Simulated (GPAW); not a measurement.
# X-ray absorption near the Ga K edge of GaP in polarised light

GaP in the trigonal space group R3̄m; a = 3.886 Å and c = 19.292 Å. The absorbing Ga atom has three P at 2.40 Å and one Ga at 2.49 Å as nearest neighbours. The Ga K edge was computed with LDA in GPAW, from dipole transitions into the empty bands. One of the 12 atoms of the repeated cell carries a full core hole. The lines are broadened by a Gaussian of 1.82 eV full width that widens to 3.5 eV at 25 eV.

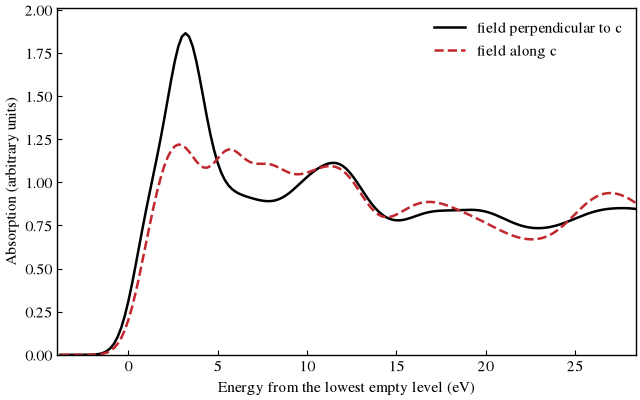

The highest maximum belongs to the field perpendicular to c, at 3.2 eV; the curve for the field along c peaks at 2.8 eV with 65 % of that height. Over the first 5 eV the field perpendicular to c meets 1.4 times the absorption of the field along c. The 1s level is round, so the dependence on direction comes from the empty p states alone. The curves are means over the equivalent atoms of the cell. With holes 6.7 Å apart the shape may not be converged with the size of the cell. This is not the usual form of GaP, which has the space group F4̄3m.

What the underlying runs cost (GPAW, LDA, GaP, cutoff 430 eV), all on 4 MPI ranks of Arm Neoverse V2, shared host:

| run | atoms | k-mesh | spectrum's k-mesh | empty bands | core hole | wall time |
| --- | --- | --- | --- | --- | --- | --- |
| SCF | 4 | 8×8×8 | – | – | – | 45 s |
| core-level spectrum | 12 | 3×3×3 | 5×5×4 | 153 | FCH | 3.7 min |
